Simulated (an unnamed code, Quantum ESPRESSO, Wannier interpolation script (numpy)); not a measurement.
# MnSb: anomalous Hall and Nernst conductivities from Wannier functions, part 2 of 2

Aim: the intrinsic anomalous Hall and Nernst conductivities of MnSb, and how far they are converged.

unnamed code; PBE, plane waves, spinors with spin–orbit coupling; Wannier interpolation.

So far. Step 2 (Self-consistent run): The run ends ferromagnetic, in the typed pattern.

The database entry behind the starting cell differs from later determinations by our own check (a about 0.5 % long), so it need not match the best structure at ambient conditions.

### Step 4. Berry-phase sums

Level of this step: Wannier interpolation of PBE plane-wave DFT on spinors with spin-orbit coupling, norm-conserving fully relativistic potentials; rigid bands, intrinsic parts; majority spin along the axis (Wannier interpolation script (numpy)).

The Berry curvature peaks sharply where spin–orbit coupling splits states near the Fermi energy, so the sum is repeated on finer meshes, and a temperature smooths the occupation step.

A script picks the subspace from the projections, lowers the spread by a short descent, and takes spin and orbital operators from the orthonormalised projections. Pairs of states closer than 0.02 eV are damped in the spin and orbital sums (the key broadening serves the optics alone). Meshes are rounded to multiples of the Wannier mesh, and the results are averaged over the point group, which imposes its zeros and equalities. The tops of the windows are set anew from the energies on the Wannier mesh. The key l_leaves_out drops the listed p shells from the orbital operator. Vectors are given as (σ_yz, σ_zx, σ_xy). The axis is that of the majority spin, which the programs print as a positive magnetization (up less down electrons); the magnetic moment of electrons points against their spin, so papers that count along it give the other sign.

Input file berry.in:

```
seed = w
model = projections
fermi_energy = 12.40280
temperature = 300
threads = 8
electrons = 24
moments = 3.243 0.000 0.000  3.243 0.000 -0.000  -0.082 0.000 -0.000  -0.082 -0.000 0.000
meshes = 24 24 18  56 56 42  84 84 63
reduce_mesh = true
outer_window = 0.71 44.11
frozen_window = 0.71 15.40
subspace_iterations = 15
spread_steps = 150
start = atomic
l_leaves_out = 3 4  # p shells of the metals
broadening = 0.2
plane = -0.5 -0.0 -0.5  1 0 0  0 0 1
plane_points = 61
node_window = 0.2
node_mesh = 10
tight_binding_limit = true
bands_file = bands.tsv
path = 0 0 0  0.5 -0 0  0.33333333 0.33333333 0  0 0 0  0 0 0.5  0.5 -0 0.5
check_window = 1.5
```

The run is started by

```console
$ python berry.py berry.in
```

Log:

```text
Wannier interpolation of Berry-phase quantities

 bands 170, functions 52, k-points 48 (4 4 3), neighbours 8
 states in the outer window: 126 to 132; frozen: 34 to 37
 subspace: Omega_I = 47.1902 A^2 after 15 iterations; least singular value of the projections 1.57e-01; spread descent 57 steps; share on the trial orbitals 0.9829
 total spread 73.7533 A^2
   n      centre (A)                     spread (A^2)
   1    0.0003    0.0001    0.0000     2.0167
   2    0.0004    0.0001    0.0000     2.0167
   3   -0.0003    0.0002    2.8900     2.0167
   4   -0.0005    0.0001    2.8900     2.0167
   5    0.0000    0.0000    0.0000     2.2570
   6    0.0000    0.0000    0.0000     2.2570
[...]
sums are averaged over 8 operations of the point group (4 with time reversal)
 Fermi level of the model for 24 electrons at 300 K: 12.4046 eV (+2 meV from the typed one)

 bands on the path within 1.5 eV of the Fermi level: miss against the run's own, r.m.s. 15.9 meV, largest 108 meV (1555 levels)
 model ready after 59 s

 anomalous Hall conductivity at the Fermi level (S/cm)
   mesh            T = 0: yz          zx          xy    |  T: yz          zx          xy       seconds   points summed
   24   24   18       -235.2         0.0         0.0  |      -185.8         0.0         0.0      17.8     10368
   56   56   42       -234.4         0.0         0.0  |      -192.5         0.0         0.0      38.5     21888
   84   84   63       -154.9         0.0         0.0  |      -158.5         0.0         0.0     116.0     63888
 mesh 24 24 18: spin Hall z:xy x:yz y:zx      94.2      19.1     139.5; orbital     257.0     841.3    1067.2; Nernst   0.523   0.000   0.000
 mesh 56 56 42: spin Hall z:xy x:yz y:zx      82.8      15.3     157.1; orbital     255.7     835.2    1067.6; Nernst   1.684   0.000   0.000
 mesh 84 84 63: spin Hall z:xy x:yz y:zx      77.5      16.5     164.0; orbital     258.0     836.9    1065.2; Nernst   0.847   0.000   0.000
 without the off-diagonal position elements, mesh 56 56 42, at T:      -189.7         0.0         0.0
 largest part removed by the averaging on the shifted mesh 24 24 18 (noise of model and mesh): ahc 36, shc 23, ohc 103

 at the Fermi level, T = 300 K: states below 24.000, density of states 2.069 /eV a cell
 anomalous Nernst conductivity yz zx xy (A/(m K)):     0.847     0.000     0.000
 plasma energies xx yy zz (eV):    4.550    4.540    4.993
 spin moment of the model (muB):    6.893    0.000    0.000
 orbital moment about the atoms (muB):   0.0898   0.0000   0.0000
 spin Hall conductivity ((hbar/e) S/cm); rows current, columns field
   x         0.0        0.0        0.0
             0.0        0.0       16.5
             0.0       43.0        0.0
   y         0.0        0.0     -175.5
             0.0        0.0        0.0
           164.0        0.0        0.0
   z         0.0       77.5        0.0
          -146.7        0.0        0.0
             0.0        0.0        0.0
 orbital (atom-centred) Hall conductivity ((hbar/e) S/cm); rows current, columns field
   x         0.0        0.0        0.0
             0.0        0.0      836.9
             0.0    -1076.2        0.0
   y         0.0        0.0     -820.3
             0.0        0.0        0.0
          1065.2        0.0        0.0
   z         0.0      258.0        0.0
          -273.6        0.0        0.0
             0.0        0.0        0.0
[...]
curvature map on 61 x 61 points: largest |Omega| x y z (A^2)      668.1      596.3     1193.3

 touching points of neighbouring bands within 0.2 eV: 23 found (25 s; the search isn't exhaustive)
    k (fractional)              lower band  E-EF (eV)  Chern number
   0.2085   0.3329   0.1158       24      -0.168 line or unresolved
   0.0132  -0.0198   0.0473       20       0.012 line or unresolved
   0.1188  -0.1919  -0.3038       23       0.185 line or unresolved
   0.2105   0.4543  -0.1114       24      -0.167 line or unresolved
  -0.2073  -0.3315  -0.1189       24      -0.169 line or unresolved
  -0.2093  -0.4568   0.1143       24      -0.167 line or unresolved
  -0.3445  -0.3058   0.0028       25      -0.089 line or unresolved
   0.1215  -0.0620  -0.1412       23       0.125       -1
   0.3445   0.3058   0.0029       25      -0.089 line or unresolved
   0.2053   0.4653   0.1235       24      -0.169 line or unresolved
  -0.1201  -0.0711   0.3017       23       0.178 line or unresolved
   0.2056   0.3293  -0.1228       24      -0.170 line or unresolved
  -0.3949  -0.3500  -0.0003       25      -0.129       -1
  -0.2726  -0.3641   0.0000       25      -0.110 line or unresolved
   0.1217  -0.0617   0.1366       23       0.121       -1
  -0.1217   0.0618  -0.1366       23       0.121       +1
  -0.1188   0.1917  -0.3039       23       0.185 line or unresolved
  -0.1163   0.1913   0.3037       23       0.192 line or unresolved
  -0.1215   0.0619   0.1412       23       0.125       +1
   0.0000  -0.2158   0.2778       23      -0.104 line or unresolved
   0.1176   0.0729  -0.3016       23       0.184 line or unresolved
   0.1163  -0.1911   0.3038       23       0.192       +1
   0.3222   0.3411  -0.0004       26      -0.014 line or unresolved

 done after 301 s
```

Wall time 5 min (8 threads of Arm Neoverse N1, shared host); peak memory 0.86 GiB; 30 min of CPU time.

The model follows the run's bands within 1.5 eV of the Fermi energy to 16 meV r.m.s. and 108 meV at worst, inside the 50 and 400 meV that were set as limits.

Wannier model against the run's bands. Electronic bands along the path, in eV, zero at the Fermi level of the self-consistent run; # counts the bands kept:

```tsv
point	#16	#17	#18	#19	#20	#21	#22	#23
Γ	0.09	0.09	0.16	0.17	0.40	0.40	0.72	0.72
M	-2.13	-2.03	-1.99	-1.97	-0.99	-0.98	0.60	0.63
K	-2.08	-2.03	-1.95	-0.81	-0.81	-0.08	-0.04	0.01
Γ	0.09	0.09	0.16	0.17	0.40	0.40	0.72	0.72
A	-1.57	-0.63	-0.62	0.63	0.63	0.63	0.63	0.84
L	-2.05	-1.56	-1.55	0.04	0.07	0.39	0.39	0.95
```

The same for DFT:

```tsv
point	#16	#17	#18	#19	#20	#21	#22	#23
Γ	0.09	0.09	0.16	0.17	0.40	0.40	0.72	0.72
M	-2.13	-2.03	-1.99	-1.97	-0.99	-0.98	0.60	0.63
K	-2.07	-2.02	-1.95	-0.79	-0.79	-0.08	0.04	0.04
Γ	0.09	0.09	0.16	0.17	0.40	0.40	0.72	0.72
A	-1.57	-0.64	-0.64	0.63	0.63	0.63	0.63	0.84
L	-2.05	-1.55	-1.55	0.05	0.05	0.39	0.39	0.95
```

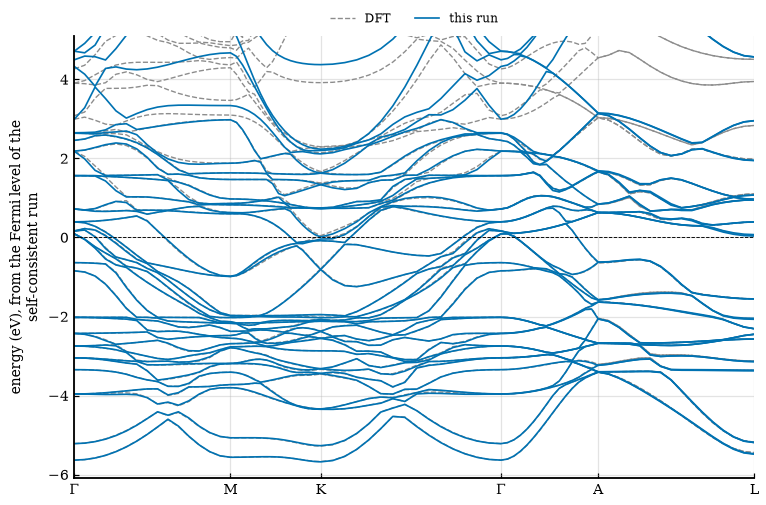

Electronic bands along the path; dashed: DFT.

On the meshes from coarse to fine the Hall conductivity along the spin axis at 300 K reads -186, -193 and -159 S/cm. The last step changes it by about 21 %, so the sum is not converged.

On the meshes from coarse to fine the spin Hall component x:yz at 300 K reads 19, 15 and 16 (hbar/e) S/cm. The value is small, and the last step changes it by about 1.

T = 300 K, mesh [84, 84, 63]. Anomalous Hall conductivity, yz against shift of the Fermi energy, zero at the neutral filling:

```tsv
shift of the Fermi energy (eV)	anomalous Hall conductivity, yz (S/cm)
-1.4	-85.9
-1.2	-210
-1.0	-93.5
-0.8	246
-0.6	-311
-0.4	-210
-0.2	-67.9
0.0	-159
0.2	-282
0.4	-296
0.6	244
0.8	-667
1.0	-816
1.2	-349
1.4	-275
```

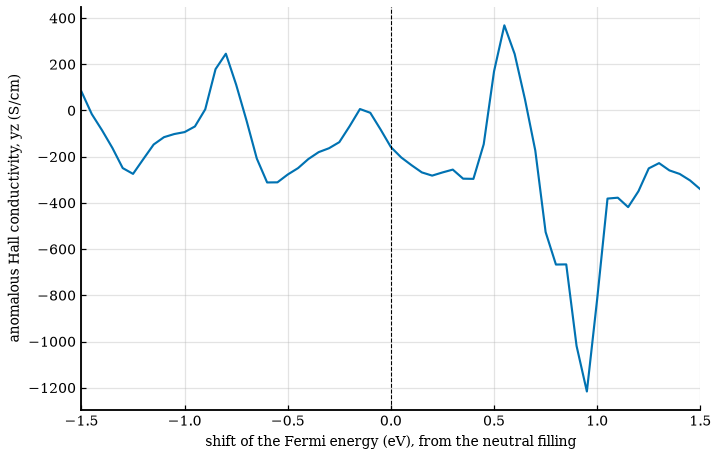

Anomalous Hall conductivity, yz, plotted against shift of the Fermi energy.

T = 300 K, mesh [84, 84, 63]. Spin Hall conductivity, x:yz against shift of the Fermi energy, zero at the neutral filling:

```tsv
shift of the Fermi energy (eV)	spin Hall conductivity, x:yz ((hbar/e) S/cm)
-1.4	95.1
-1.2	80.1
-1.0	25.3
-0.8	-33.9
-0.6	-72.4
-0.4	-25
-0.2	15.8
0.0	16.5
0.2	-95.2
0.4	-116
0.6	-154
0.8	-122
1.0	21.9
1.2	96.0
1.4	111
```

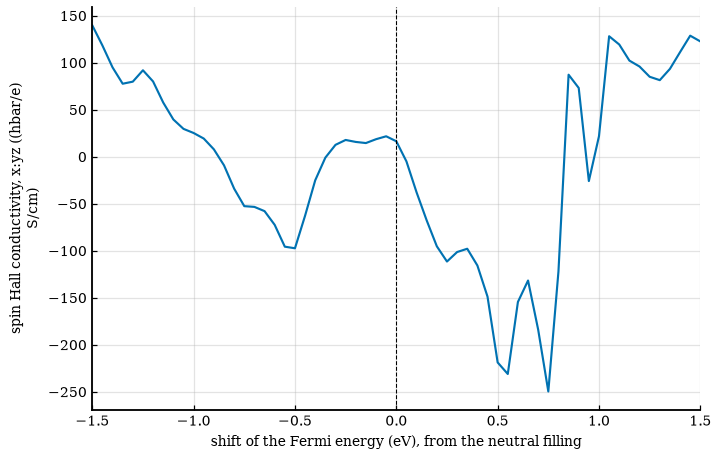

Spin Hall conductivity, x:yz, plotted against shift of the Fermi energy.

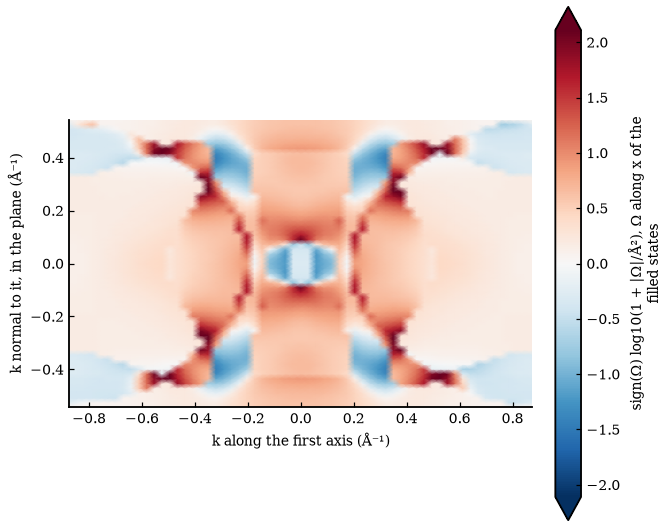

Sign(Ω) log10(1 + |Ω|/Å²), Ω along x of the filled states over k along [1.0, 0.0, 0.0] and k along [0.0, 0.0, 1.0].

Touching points found near the Fermi energy:

```tsv
k1	k2	k3	lower band of the model	E - EF (eV)	Chern number (0: line or unresolved)
0.2085	0.3329	0.1158	24	-0.168	0
0.0132	-0.0198	0.0473	20	0.012	0
0.1188	-0.1919	-0.3038	23	0.185	0
0.2105	0.4543	-0.1114	24	-0.167	0
-0.2073	-0.3315	-0.1189	24	-0.169	0
-0.2093	-0.4568	0.1143	24	-0.167	0
-0.3445	-0.3058	0.0028	25	-0.089	0
0.1215	-0.062	-0.1412	23	0.125	-1
0.3445	0.3058	0.0029	25	-0.089	0
0.2053	0.4653	0.1235	24	-0.169	0
-0.1201	-0.0711	0.3017	23	0.178	0
0.2056	0.3293	-0.1228	24	-0.17	0
-0.3949	-0.35	-3.00e-4	25	-0.129	-1
-0.2726	-0.3641	0	25	-0.11	0
0.1217	-0.0617	0.1366	23	0.121	-1
-0.1217	0.0618	-0.1366	23	0.121	1
-0.1188	0.1917	-0.3039	23	0.185	0
-0.1163	0.1913	0.3037	23	0.192	0
-0.1215	0.0619	0.1412	23	0.125	1
0	-0.2158	0.2778	23	-0.104	0
0.1176	0.0729	-0.3016	23	0.184	0
0.1163	-0.1911	0.3038	23	0.192	1
0.3222	0.3411	-4.00e-4	26	-0.014	0
```

Lorentzian half width 0.2 eV; sound only where both levels lie in the frozen window. The interband conductivity by photon energy:

```tsv
photon energy (eV)	Re xx (S/cm)	Re yy (S/cm)	Re zz (S/cm)	Re yz (S/cm)	Im yz (S/cm)
0.00	2677	2622	2679	-206	0
1.00	4249	4227	3436	-131	-117
2.00	4169	4196	3739	-136	-72
3.00	5137	5143	4492	-110	-201
4.00	4958	4923	5765	112	-150
5.00	3613	3587	4683	165	-16
6.00	2182	2183	2463	22	19
```

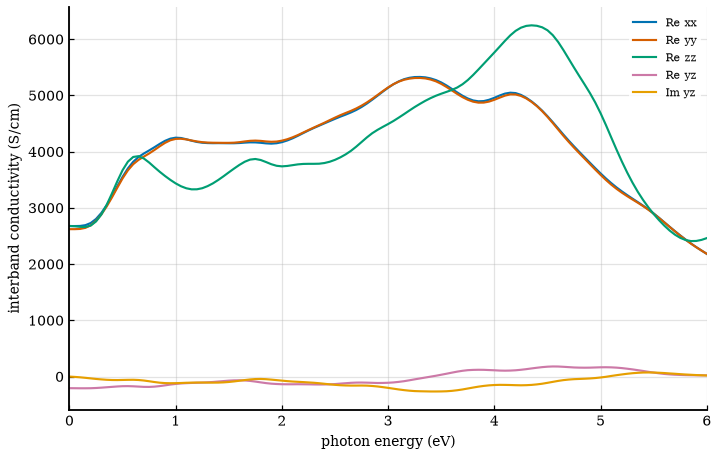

Interband conductivity, plotted against photon energy.

### Step 5. A second gauge

The Hall conductivity doesn't hang on the choice of functions if both span the same states, so a second set is a check.

Input file berry.in:

```
seed = w
model = tb_file
fermi_energy = 12.40280
temperature = 300
threads = 8
electrons = 24
moments = 3.243 0.000 0.000  3.243 0.000 -0.000  -0.082 0.000 -0.000  -0.082 -0.000 0.000
meshes = 24 24 18  56 56 42
all_quantities = false
reduce_mesh = true
bands_file = bands.tsv
path = 0 0 0  0.5 -0 0  0.33333333 0.33333333 0  0 0 0  0 0 0.5  0.5 -0 0.5
check_window = 1.5
```

The run is started by

```console
$ python berry.py berry.in
```

Log:

```text
Wannier interpolation of Berry-phase quantities

 model read from w_tb: 52 functions, 143 lattice vectors, mesh 4 4 3
 total spread 59.1797 A^2
   n      centre (A)                     spread (A^2)
   1    0.5344    0.3085    0.3695     1.2106
   2    0.5977    0.3452    0.4098     1.2363
   3    0.5344   -0.3085    3.2591     1.2089
   4    0.5979   -0.3451    3.2993     1.2350
   5    0.0000    0.0000    0.0000     0.5689
   6    0.0000    0.0000    0.0000     0.7173
[...]
sums are averaged over 8 operations of the point group (4 with time reversal)
 Fermi level of the model for 24 electrons at 300 K: 12.3976 eV (-5 meV from the typed one)

 bands on the path within 1.5 eV of the Fermi level: miss against the run's own, r.m.s. 13.4 meV, largest 100 meV (1556 levels)
 model ready after 5 s

 anomalous Hall conductivity at the Fermi level (S/cm)
   mesh            T = 0: yz          zx          xy    |  T: yz          zx          xy       seconds   points summed
   24   24   18       -432.1         0.0         0.0  |      -222.1         0.0         0.0       7.4     10368
   56   56   42       -162.3         0.0         0.0  |      -126.3         0.0         0.0      15.6     21888
 largest part removed by the averaging on the shifted mesh 24 24 18 (noise of model and mesh): ahc 43

 at the Fermi level, T = 300 K: states below 23.998, density of states 2.050 /eV a cell
 anomalous Nernst conductivity yz zx xy (A/(m K)):     0.698     0.000     0.000

[...]
done after 28 s
```

The job ended after 29 s (8 threads; peak memory 0.39 GiB).

This step gave:

| Item | Value |
| --- | --- |
| miss along the path near the Fermi energy, r.m.s. | 0.01344 eV |
| total spread | 59.18 Å² |

On the same mesh the Hall value goes from -193 to -126 S/cm, a change of 34 %, on a mesh that isn't converged, so noise and choice aren't told apart. The Nernst value goes from 1.7 to 0.70 A/(m K).

### Step 6. Summary of results

```
state                                                     : ferromagnetic
anomalous Hall conductivity at 300 K (yz, zx, xy)         : -159, 0, 0 S/cm
anomalous Nernst conductivity at 300 K                    : 0.85, 0, 0 A/(m K), in doubt
spin Hall conductivity x:yz (spin:current,field) at 300 K : 16 (hbar/e) S/cm
Wannier functions                                         : 52, miss along the path 16 meV r.m.s. near the Fermi energy
```

At 300 K the intrinsic Hall conductivity along the spin axis is -159 S/cm (in doubt, see below). The spin Hall conductivity x:yz is 16 (hbar/e) S/cm (in doubt, see below). Two sets of Wannier functions give Hall values 34 % apart on the same mesh. In doubt: the Hall value (not converged in the mesh), the Nernst value (not converged in the mesh) and the spin Hall value (on the coarsest mesh the averaging over the point group removed a part that isn't small against it). A shift of the Fermi energy by ±0.1 eV moves the largest component between -237 and -9.9 S/cm, so doping, disorder or another functional can change it much. The curvature is concentrated in small spots (up to 668 Å² on the map), which is why the sums need dense meshes. The search found 6 touching points with a Chern number within 0.2 eV of the Fermi energy; their charges sum to +0. The program's own scan, at 0 K and at its own Fermi energy (+5 meV from the script's), gives (-144, -4, 27) S/cm (its stated error, up to 14, counts the sum alone), 29 S/cm from the script's 0 K value on the finest mesh. The script's fixed mesh converges poorly at 0 K, and the two use different Wannier functions. In the results only the spin Hall component with the spin along the moments is given; where spin–orbit splittings are small, it also hangs on the damping of close pairs (0.02 eV here). Only the intrinsic part is computed; wherever there are carriers, scattering adds side-jump and skew parts of either sign. The typed magnetic state was kept; it was not shown to be the lowest, and a real sample may order otherwise.

[Logs and program files are shortened in this print: banners, set-up blocks, solver, clock and traceback lines can be left out without a mark of their own.]

[Logs are printed without paths, hosts, clocks, repeated set-up lines and the standing remarks that a program may print on its own settings, such as how far it seeks lower states.]

[Hosts, paths, dates, database ids (printed as entryN), source tags and the programs' standing remarks are cut or masked in the printed files.]

[Where a cell is said to come from a database of computed structures, the database is the Materials Project.]

[Lattice constants of own cells that a recipe calls measured were typed without a cited source.]

[This study's Quantum ESPRESSO runs used version 7.5.]
